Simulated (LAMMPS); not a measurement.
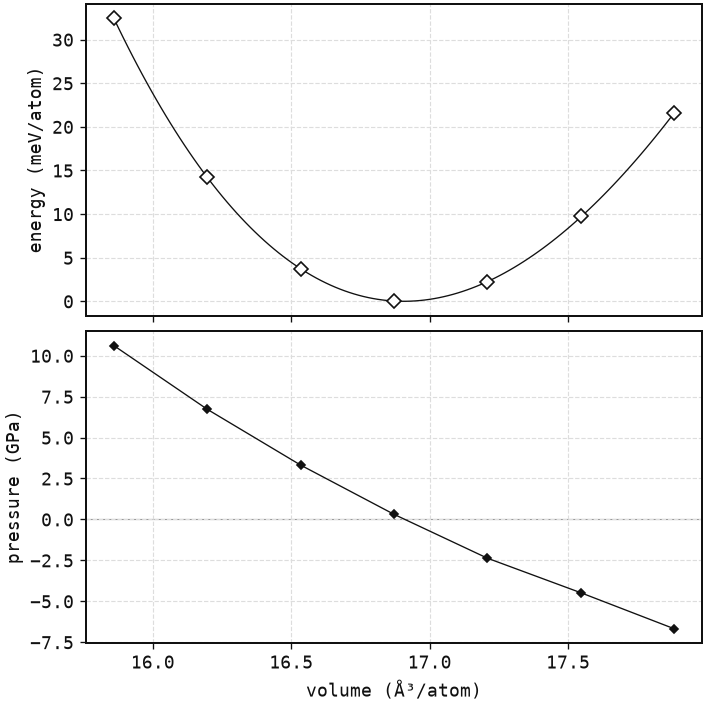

The picture above shows the energy and pressure against volume for LiCl, space group Fm-3m (No. 225).

Cell as given: a = 3.627 Å, b = 3.627 Å, c = 3.627 Å, α = 60.00°, β = 60.00°, γ = 60.00°; 2 atoms.

How it was computed, with LAMMPS 22 Jul 2025 update 4: interatomic potential or force field; energies at scaled volumes of the given cell, shape and fractions fixed unless a setting frees them, counted from the fit's minimum, third-order Birch-Murnaghan fit.

```
   setting                value
    method  embedded-ion method
potentials           ffield.eim
```

What equilibrium volume and bulk modulus follow from the curve?

Answer. A third-order Birch–Murnaghan fit gives V0 = 16.91 Å³/atom, B0 = 139 GPa and B′ = 5.7.

Read off the course of the pressure.

Answer. It falls from 10.62 GPa at volume 15.86 Å³/atom to −6.68 GPa at 17.88 Å³/atom, and changes sign near 16.91 Å³/atom.

Limits of the calculation: EIM bulk moduli several times too stiff.

The LAMMPS run behind this took 0.13 s of wall time on one thread of Arm Neoverse V1. The command was `lmp -in in.lammps -log none -nocite`. The host was shared, so the time is rough.
